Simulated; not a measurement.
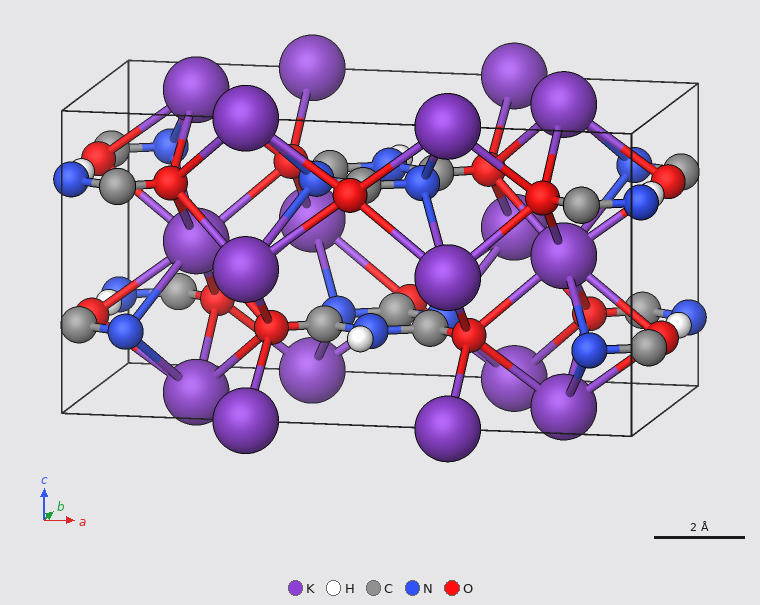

Fig. 1: The input geometry (ball-and-stick view of the cell 2 times as large as that of the calculation, set on its symmetry axes, seen slightly off an axis).

## Run report: K₂HC₃N₃O₃, field-gradient calculation

System: K₂HC₃N₃O₃ (Cmcm, 24 atoms in the cell).
Method: DFT, PBE, plane waves, PAW, no spin polarisation.

**The input**
```yaml
crystal:
  lattice:
    - [6.5485, -3.31325, 0.0]
    - [6.5485, 3.31325, 0.0]
    - [0.0, 0.0, 6.8836]
  atoms:
    - { symbol: K, position: [0.3226229969, 0.3226229969, 0.5] }
    - { symbol: K, position: [0.6773770031, 0.6773770031, 0.0] }
    - { symbol: K, position: [0.6773770031, 0.6773770031, 0.5] }
    - { symbol: K, position: [0.3226229969, 0.3226229969, 0.0] }
    - { symbol: H, position: [0.2959086794, 0.7040913206, 0.25] }
    - { symbol: H, position: [0.7040913206, 0.2959086794, 0.75] }
    - { symbol: C, position: [0.1341233529, 0.0515141974, 0.25] }
    - { symbol: C, position: [0.8658766471, 0.9484858026, 0.75] }
    - { symbol: C, position: [0.0515141974, 0.1341233529, 0.75] }
    - { symbol: C, position: [0.9484858026, 0.8658766471, 0.25] }
    - { symbol: C, position: [0.7440020328, 0.2559979672, 0.25] }
    - { symbol: C, position: [0.2559979672, 0.7440020328, 0.75] }
    - { symbol: "N", position: [0.1404116539, 0.8595883461, 0.25] }
    - { symbol: "N", position: [0.8595883461, 0.1404116539, 0.75] }
    - { symbol: "N", position: [0.9312659796, 0.2545465571, 0.25] }
    - { symbol: "N", position: [0.0687340204, 0.7454534429, 0.75] }
    - { symbol: "N", position: [0.2545465571, 0.9312659796, 0.75] }
    - { symbol: "N", position: [0.7454534429, 0.0687340204, 0.25] }
    - { symbol: O, position: [0.3203559416, 0.0264804292, 0.25] }
    - { symbol: O, position: [0.6796440584, 0.9735195708, 0.75] }
    - { symbol: O, position: [0.0264804292, 0.3203559416, 0.75] }
    - { symbol: O, position: [0.9735195708, 0.6796440584, 0.25] }
    - { symbol: O, position: [0.550586355, 0.449413645, 0.25] }
    - { symbol: O, position: [0.449413645, 0.550586355, 0.75] }
kpoints:
  mp_grid: { grid: [4, 4, 4] }
scf:
  occupations: { method: fermi_dirac, width: 0.02 }
  algorithm: density_mixing
hamiltonian:
  xc: pbe
  pseudopotentials: { kind: paw }
output:
  forces: true
  stress: true
  populations: true
  efg:
    quadrupole_moments_barn: { K: 0.0603, H: 0.00285783, "N": 0.02044, O: -0.02558 }
    contact_densities: true
```

Command:
```bash
dft run input.yaml --threads 2 --pin off --max-ram 5120MiB --backend cpu --events-out ev --progress --plain --runs-dir out
```

**What the program printed**
```
Engine: dft, aarch64-unknown-linux-gnu
Pseudopotentials: kind: paw
Pseudopotential: K, paw, valence charge 9, recommended cutoff 420 eV (normal), K.paw
Pseudopotential: H, paw, valence charge 1, recommended cutoff 420 eV (normal), H.paw
Pseudopotential: C, paw, valence charge 4, recommended cutoff 420 eV (normal), C.paw
Pseudopotential: N, paw, valence charge 5, recommended cutoff 420 eV (normal), N.paw
Pseudopotential: O, paw, valence charge 6, recommended cutoff 420 eV (normal), O.paw
Functional definition: PBE
  parameter kappa = 0.804
  parameter beta = 0.06672455060314922
  exchange = pbe_x(kappa = kappa, mu = beta*pi^2/3)
  correlation = pbe_c(beta = beta)
Crystal: 24 atoms, lattice volume = 298.704 Å³
Basis set: ecut = 420 eV, 5825 PW (Γ), exchange–correlation on 100×100×96 points (8 copies of the dense FFT grid, shifted against one another)
Bands: 88, of which v1, the nominal top of the filled ones, is band 64 counted from 1 (63 counted from 0)
Symmetry: 8 space group operations
Space group: Cmcm (ITA 63), of the structure as read, at distance tolerance 6.7e-5 Å
k-points: 21 of 64
Non-local potential: K, projectors of the file, l = 0: 3, l = 1: 2, l = 2: 2
Non-local potential: H, projectors of the file, l = 0: 2, l = 1: 1
Non-local potential: C, projectors of the file, l = 0: 2, l = 1: 2, l = 2: 1
Non-local potential: N, projectors of the file, l = 0: 2, l = 1: 2, l = 2: 1
Non-local potential: O, projectors of the file, l = 0: 2, l = 1: 2, l = 2: 1
PAW form: soft (Blöchl's): semilocal exchange-correlation on the pseudo side does not see the compensation charge
PAW one-centre angular grid: K, 110 points (default); XC on 64 Gauss nodes
PAW one-centre angular grid: H, 110 points (default); XC on 64 Gauss nodes
PAW one-centre angular grid: C, 110 points (default); XC on 64 Gauss nodes
PAW one-centre angular grid: N, 110 points (default); XC on 64 Gauss nodes
PAW one-centre angular grid: O, 110 points (default); XC on 64 Gauss nodes
Initial density: superposition of atomic densities (neutral atoms: chi_scale 0, normalization atom), corrected by the library's trained network
Initial wavefunctions: pseudopotential atomic-orbital guess
Functional: x = pbe(κ = 0.804, μ = 0.2195149727645171), c = pbe(β = 0.06672455060314922)
SCF iter   1: F=—  HF=-13404.891863 eV  |F-HF|=—  |Δ(HF+E_count)|=         —  Δρ=5.96e-3  dr2=8.40e-2  ethr=1.77e-3  ⟨swp⟩=7.0  Hψ=8802  notcnv=0  defer=152
preconditioner: auto → Resta (q_TF=auto, 2.369 Å⁻¹)  ε∞=3.1  [insulator: Δε(μ)=4.479 eV  Ē_g=16.429 eV  σ=0.020 eV  W_gap=1.00  n_scr=70 (ndim 8)  ℏωp=23.5 eV  f_vac=0.073  D(μ)=0.00/eV (n_scr^D=0)  ε∞_Penn≈3.1]
SCF iter   2: F=—  HF=-13404.875506 eV  |F-HF|=—  |Δ(HF+E_count)|=   1.64e-2  Δρ=2.71e-3  dr2=1.04e-2  ethr=6.56e-5  ⟨swp⟩=2.0  Hψ=3013  notcnv=0  defer=412
SCF iter   3: F=—  HF=-13404.875917 eV  |F-HF|=—  |Δ(HF+E_count)|=   4.11e-4  Δρ=1.12e-3  dr2=2.64e-3  ethr=8.11e-6  ⟨swp⟩=2.0  Hψ=2576  notcnv=0  defer=412
SCF iter   4: F=—  HF=-13404.876411 eV  |F-HF|=—  |Δ(HF+E_count)|=   4.94e-4  Δρ=3.17e-4  dr2=2.65e-4  ethr=2.06e-6  ⟨swp⟩=2.0  Hψ=2146  notcnv=0  defer=412
SCF iter   5: F=—  HF=-13404.876433 eV  |F-HF|=—  |Δ(HF+E_count)|=   2.29e-5  Δρ=1.36e-4  dr2=4.51e-5  ethr=2.07e-7  ⟨swp⟩=2.0  Hψ=2654  notcnv=0  defer=412
SCF iter   6: F=—  HF=-13404.876355 eV  |F-HF|=—  |Δ(HF+E_count)|=   7.82e-5  Δρ=3.68e-5  dr2=5.00e-6  ethr=3.52e-8  ⟨swp⟩=2.0  Hψ=2612  notcnv=0  defer=412
SCF iter   7: F=—  HF=-13404.876358 eV  |F-HF|=—  |Δ(HF+E_count)|=   3.08e-6  Δρ=1.13e-5  dr2=3.46e-7  ethr=3.91e-9  ⟨swp⟩=2.0  Hψ=2675  notcnv=0  defer=412
SCF iter   8: F=—  HF=-13404.876359 eV  |F-HF|=—  |Δ(HF+E_count)|=   3.48e-7  Δρ=7.47e-6  dr2=1.36e-7  ethr=7.81e-11  ⟨swp⟩=16.3  Hψ=11631  notcnv=0
SCF iter   9: F=-13404.876359 eV  HF=-13404.876359 eV  |F-HF|=4.47e-9  |Δ(HF+E_count)|=   8.37e-9  Δρ=1.95e-6  dr2=1.06e-8  ethr=7.81e-11  ⟨swp⟩=4.7  Hψ=5490  notcnv=0
SCF 1 converged in 9 iterations: F = -13404.876359 eV  dr2 = 1.06e-8
  greatest PAW one-centre occupation: 0.987 electrons in one spin orbital (limit 2), on the K atom at site 3 (counted from 0), in its partial waves of l = 0
SCF converged after 9 iterations
Free energy (F): -13404.876359 eV
Harris-Foulkes:  -13404.876359 eV  (|F-HF|=4.47e-9)
Internal energy: -13404.876359 eV  (E = F + TS)
E sigma→0 (E₀):  -13404.876359 eV
Fermi energy:    5.421923 eV
--- Per-component energies (eV) ---
  E_band       = -795.240378
  E_kinetic    = 3438.770643
  E_local      = -7680.901786  (includes V_loc(G=0)·N_el)
  E_nonlocal   = 781.351624
  E_hartree    = 2607.396282
  E_xc         = -1647.057370
  E_vxc        = -2058.262499  (∫ρ·V_xc dr)
  E_paw        = -5440.421940  (= ΣΔE_a)
  E_vpaw       = -491.001301  (= ΣTr[D̂ρ^β])
  E_aug_tail   = 0.013044  (compensation charges beyond the density's cutoff)
  E_ewald      = -5464.026854
  E_smearing   = -0.000000  (= −TS)
  E_closure    = 0.000000  (closes the sum)
  Σ components = -13404.876359   (vs F -13404.876359, Δ=0.00e0)
--- Forces (eV/Å), atoms counted from 1 ---
  atom   1  K      0.00019149    -0.00000000     0.00000000
  atom   2  K     -0.00019149     0.00000000     0.00000000
  atom   3  K     -0.00019149     0.00000000     0.00000000
  atom   4  K      0.00019149    -0.00000000     0.00000000
  atom   5  H     -0.00000000     0.00537501     0.00000000
  atom   6  H      0.00000000    -0.00537501     0.00000000
  atom   7  C     -0.00184815    -0.00033832     0.00000000
  atom   8  C      0.00184815     0.00033832     0.00000000
  atom   9  C     -0.00184815     0.00033832     0.00000000
  atom  10  C      0.00184815    -0.00033832     0.00000000
  atom  11  C      0.00000000    -0.00623447     0.00000000
  atom  12  C     -0.00000000     0.00623447     0.00000000
  atom  13  N      0.00000000    -0.00509335     0.00000000
  atom  14  N     -0.00000000     0.00509335     0.00000000
  atom  15  N      0.00210063     0.00145219     0.00000000
  atom  16  N     -0.00210063    -0.00145219     0.00000000
  atom  17  N      0.00210063    -0.00145219     0.00000000
  atom  18  N     -0.00210063     0.00145219     0.00000000
  atom  19  O      0.00147541    -0.00054262     0.00000000
  atom  20  O     -0.00147541     0.00054262     0.00000000
  atom  21  O      0.00147541     0.00054262     0.00000000
  atom  22  O     -0.00147541    -0.00054262     0.00000000
  atom  23  O      0.00000000     0.00319605     0.00000000
  atom  24  O     -0.00000000    -0.00319605     0.00000000
  max |Σ_I F_I| component: 2.60e-18 eV/Å
--- Stress (GPa, compression-positive) ---
        1.801235      -0.000000      -0.000000
       -0.000000       1.753828       0.000000
       -0.000000       0.000000       1.656490
  P = ⅓ Tr σ = 1.7372 GPa (17.372 kbar)
--- PAW observables at the nuclei: V_zz in 10²¹ V/m², potentials from the cell's mean, atoms counted from 1 ---
  atom   1  K  V_zz =    +0.834496   η = 0.6720   by run symmetry: allowed   C_q = +1.2167 MHz
            electrostatic potential = -2064.205948 V   contact ρ = 34766.726098 e/Å³
  atom   2  K  V_zz =    +0.834496   η = 0.6720   by run symmetry: allowed   C_q = +1.2167 MHz
            electrostatic potential = -2064.205948 V   contact ρ = 34766.726098 e/Å³
  atom   3  K  V_zz =    +0.834496   η = 0.6720   by run symmetry: allowed   C_q = +1.2167 MHz
            electrostatic potential = -2064.205948 V   contact ρ = 34766.726098 e/Å³
  atom   4  K  V_zz =    +0.834496   η = 0.6720   by run symmetry: allowed   C_q = +1.2167 MHz
            electrostatic potential = -2064.205948 V   contact ρ = 34766.726098 e/Å³
  atom   5  H  V_zz =    +2.808943   η = 0.1641   by run symmetry: allowed   C_q = +0.1941 MHz
            electrostatic potential = -36.788061 V   contact ρ = 2.962279 e/Å³
  atom   6  H  V_zz =    +2.808943   η = 0.1641   by run symmetry: allowed   C_q = +0.1941 MHz
            electrostatic potential = -36.788061 V   contact ρ = 2.962279 e/Å³
  atom   7  C  V_zz =    +2.435499   η = 0.7451   by run symmetry: allowed
            electrostatic potential = -408.423019 V   contact ρ = 867.284464 e/Å³
  atom   8  C  V_zz =    +2.435499   η = 0.7451   by run symmetry: allowed
            electrostatic potential = -408.423019 V   contact ρ = 867.284464 e/Å³
  atom   9  C  V_zz =    +2.435499   η = 0.7451   by run symmetry: allowed
            electrostatic potential = -408.423019 V   contact ρ = 867.284464 e/Å³
  atom  10  C  V_zz =    +2.435499   η = 0.7451   by run symmetry: allowed
            electrostatic potential = -408.423019 V   contact ρ = 867.284464 e/Å³
  atom  11  C  V_zz =    +2.667901   η = 0.0469   by run symmetry: allowed
            electrostatic potential = -408.666704 V   contact ρ = 867.347900 e/Å³
  atom  12  C  V_zz =    +2.667901   η = 0.0469   by run symmetry: allowed
            electrostatic potential = -408.666704 V   contact ρ = 867.347900 e/Å³
  atom  13  N  V_zz =    -6.044306   η = 0.3230   by run symmetry: allowed   C_q = -2.9873 MHz
            electrostatic potential = -509.299226 V   contact ρ = 1411.285172 e/Å³
  atom  14  N  V_zz =    -6.044306   η = 0.3230   by run symmetry: allowed   C_q = -2.9873 MHz
            electrostatic potential = -509.299226 V   contact ρ = 1411.285172 e/Å³
  atom  15  N  V_zz =    -5.590209   η = 0.9788   by run symmetry: allowed   C_q = -2.7629 MHz
            electrostatic potential = -510.891107 V   contact ρ = 1413.951713 e/Å³
  atom  16  N  V_zz =    -5.590209   η = 0.9788   by run symmetry: allowed   C_q = -2.7629 MHz
            electrostatic potential = -510.891107 V   contact ρ = 1413.951713 e/Å³
  atom  17  N  V_zz =    -5.590209   η = 0.9788   by run symmetry: allowed   C_q = -2.7629 MHz
            electrostatic potential = -510.891107 V   contact ρ = 1413.951713 e/Å³
  atom  18  N  V_zz =    -5.590209   η = 0.9788   by run symmetry: allowed   C_q = -2.7629 MHz
            electrostatic potential = -510.891107 V   contact ρ = 1413.951713 e/Å³
  atom  19  O  V_zz =   -12.384619   η = 0.8236   by run symmetry: allowed   C_q = +7.6602 MHz
            electrostatic potential = -619.084103 V   contact ρ = 2156.796651 e/Å³
  atom  20  O  V_zz =   -12.384619   η = 0.8236   by run symmetry: allowed   C_q = +7.6602 MHz
            electrostatic potential = -619.084103 V   contact ρ = 2156.796651 e/Å³
  atom  21  O  V_zz =   -12.384619   η = 0.8236   by run symmetry: allowed   C_q = +7.6602 MHz
            electrostatic potential = -619.084103 V   contact ρ = 2156.796651 e/Å³
  atom  22  O  V_zz =   -12.384619   η = 0.8236   by run symmetry: allowed   C_q = +7.6602 MHz
            electrostatic potential = -619.084103 V   contact ρ = 2156.796651 e/Å³
  atom  23  O  V_zz =   -12.693716   η = 0.8541   by run symmetry: allowed   C_q = +7.8513 MHz
            electrostatic potential = -619.144531 V   contact ρ = 2156.344514 e/Å³
  atom  24  O  V_zz =   -12.693716   η = 0.8541   by run symmetry: allowed   C_q = +7.8513 MHz
            electrostatic potential = -619.144531 V   contact ρ = 2156.344514 e/Å³
--- Band table (eV; the first three rows and the last of 21) ---
  k-point 0: bands = ["-24.4690", "-24.4437", "-24.4031", "-24.3836", "-17.5988", "-17.5149", "-16.6794", "-16.6285", "-16.5311", "-16.5142", "-14.3566", "-14.3250", "-12.9502", "-12.8980", "-12.3692", "-12.3546", "-8.2787", "-8.2543", "-8.0408", "-7.9952", "-7.9947", "-7.9791", "-7.9557", "-7.8863", "-7.8797", "-7.8194", "-7.6976", "-7.6635", "-6.6689", "-6.6020", "-6.3062", "-6.2416", "-4.9554", "-4.8643", "-4.6207", "-4.6116", "-3.1999", "-2.4564", "-2.3332", "-1.9983", "-1.6060", "-1.4912", "-1.2663", "-1.2296", "-1.1072", "-0.7515", "-0.4908", "-0.2788", "1.5131", "1.6014", "2.0505", "2.1846", "2.2254", "2.2663", "2.3487", "2.3813", "2.5439", "2.6579", "2.6874", "2.8648", "2.8792", "2.9947", "3.0968", "3.1019", "7.9851", "8.3546", "8.4168", "8.5041", "8.8008", "10.2920", "10.7992", "11.3668", "11.4072", "11.5183", "11.5533", "11.5739", "11.7907", "12.1336", "12.4241", "12.6524", "12.6996", "12.8993", "13.0344", "13.0659", "13.1197", "13.1963", "13.2927", "13.4216"]
  k-point 1: bands = ["-24.4594", "-24.4350", "-24.4128", "-24.3925", "-17.5866", "-17.5273", "-16.6719", "-16.6359", "-16.5285", "-16.5166", "-14.3522", "-14.3298", "-12.9431", "-12.9063", "-12.3674", "-12.3571", "-8.1965", "-8.1789", "-8.0324", "-8.0040", "-7.9788", "-7.9764", "-7.9601", "-7.9021", "-7.8687", "-7.8335", "-7.7787", "-7.7583", "-6.6588", "-6.6115", "-6.2965", "-6.2510", "-4.9400", "-4.8760", "-4.6206", "-4.6145", "-3.0432", "-2.4396", "-2.3492", "-2.1944", "-1.5884", "-1.5073", "-1.2590", "-1.2337", "-0.9935", "-0.6963", "-0.5098", "-0.4081", "1.5172", "1.5720", "2.1216", "2.1901", "2.2452", "2.2494", "2.3338", "2.3493", "2.5945", "2.6314", "2.6482", "2.8339", "2.8865", "3.0192", "3.0246", "3.1209", "8.0585", "8.3519", "8.3970", "8.4194", "9.1554", "10.1960", "11.1695", "11.2278", "11.7000", "11.7473", "11.7538", "11.7968", "11.9217", "12.1002", "12.2972", "12.4178", "12.6387", "12.8058", "12.8399", "12.9783", "12.9902", "13.1585", "13.4745", "13.5218"]
  k-point 2: bands = ["-24.4362", "-24.4362", "-24.4138", "-24.4138", "-17.5570", "-17.5570", "-16.6539", "-16.6539", "-16.5225", "-16.5225", "-14.3412", "-14.3412", "-12.9252", "-12.9252", "-12.3627", "-12.3627", "-8.0320", "-8.0320", "-7.9925", "-7.9925", "-7.9748", "-7.9748", "-7.9672", "-7.9672", "-7.9357", "-7.9357", "-7.8437", "-7.8437", "-6.6350", "-6.6350", "-6.2735", "-6.2735", "-4.9061", "-4.9061", "-4.6189", "-4.6189", "-2.6448", "-2.6448", "-2.3873", "-2.3873", "-1.5473", "-1.5473", "-1.2451", "-1.2451", "-0.7086", "-0.7086", "-0.5846", "-0.5846", "1.5340", "1.5340", "2.2061", "2.2061", "2.2604", "2.2604", "2.2912", "2.2912", "2.6077", "2.6077", "2.7168", "2.7168", "2.9446", "2.9446", "3.0781", "3.0781", "8.2358", "8.2358", "8.3633", "8.3633", "9.8353", "9.8353", "11.3276", "11.3276", "12.0647", "12.0647", "12.0811", "12.0811", "12.1693", "12.1693", "12.3459", "12.3459", "12.4240", "12.4240", "12.6288", "12.6288", "12.9589", "12.9589", "13.4594", "13.4594"]
  k-point 20: bands = ["-24.4345", "-24.4345", "-24.4155", "-24.4155", "-17.5528", "-17.5528", "-16.6651", "-16.6651", "-16.5207", "-16.5207", "-14.3469", "-14.3469", "-12.9164", "-12.9164", "-12.3358", "-12.3358", "-8.0498", "-8.0498", "-8.0480", "-8.0480", "-7.9800", "-7.9800", "-7.9570", "-7.9570", "-7.9288", "-7.9288", "-7.8495", "-7.8495", "-6.6197", "-6.6197", "-6.2864", "-6.2864", "-4.8927", "-4.8927", "-4.6256", "-4.6256", "-2.6058", "-2.6058", "-2.4792", "-2.4792", "-1.4673", "-1.4673", "-1.0737", "-1.0737", "-0.7617", "-0.7617", "-0.5923", "-0.5923", "1.5421", "1.5421", "2.1827", "2.1827", "2.2499", "2.2499", "2.2566", "2.2566", "2.5801", "2.5801", "2.7532", "2.7532", "2.9039", "2.9039", "3.0419", "3.0419", "8.1590", "8.1590", "8.1979", "8.1979", "10.8344", "10.8344", "11.2191", "11.2191", "11.3283", "11.3283", "11.7162", "11.7162", "12.0659", "12.0659", "12.3569", "12.3569", "12.4595", "12.4595", "12.8430", "12.8430", "12.8738", "12.8738", "13.5601", "13.5601"]
--- Löwdin populations: 24 sites ---
  site symbol       q [e]
     0      K      8.1781
     1      K      8.1781
     2      K      8.1781
     3      K      8.1781
     4      H      0.6827
     5      H      0.6827
     6      C      3.4995
     7      C      3.4995
     8      C      3.4995
     9      C      3.4995
    10      C      3.5287
    11      C      3.5287
    12      N      5.2909
    13      N      5.2909
    14      N      5.4146
    15      N      5.4146
    16      N      5.4146
    17      N      5.4146
    18      O      6.5730
    19      O      6.5730
    20      O      6.5730
    21      O      6.5730
    22      O      6.5877
    23      O      6.5877
  spilling = 0.009056 (of n_electrons = 128.000000)
```

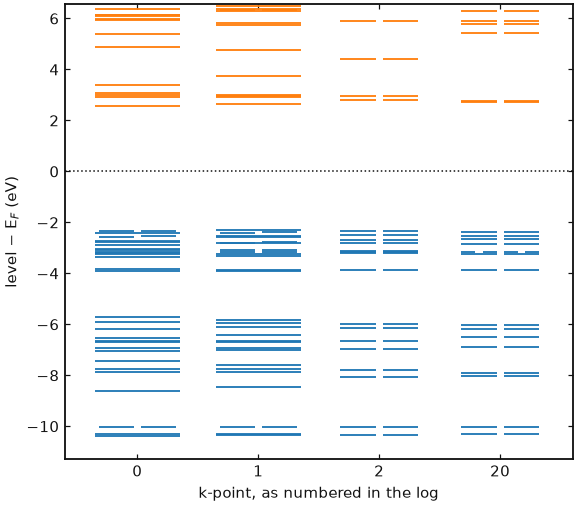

Fig. 2: Kohn–Sham levels near the Fermi level (dotted) at the few k-points that the log prints; levels within 0.02 eV of each other stand side by side. Among these points the highest filled and lowest empty levels are 4.86 eV apart; the gap on the full mesh, 4.45 eV, has an edge at a point that isn't printed.

**Key numbers**

- outcome: converged
- space group (tolerance 0.01 Å): Cmcm (63)
- electrons treated: 128
- free energy: −13404.8764 eV
- Fermi energy: 5.422 eV
- gap on the k-point mesh: 4.45 eV
- pressure: 1.74 GPa
- field gradient V_zz (10²¹ V/m²): K 0.83, K 0.83, K 0.83, K 0.83, H 2.81, H 2.81, C 2.44, C 2.44 (the first 8 of 24 sites)
- largest force (length of the vector): 0.006 eV/Å
- hardware: 2 threads of Arm Neoverse V1, 112 GiB of memory available, shared host
- wall time: 36 s (CPU time 72 s)
- peak memory: 0.9 GiB

**Notes**

Settings chosen away from the usual ones: scf.algorithm = "density_mixing". The source structure is a doubtful database entry.
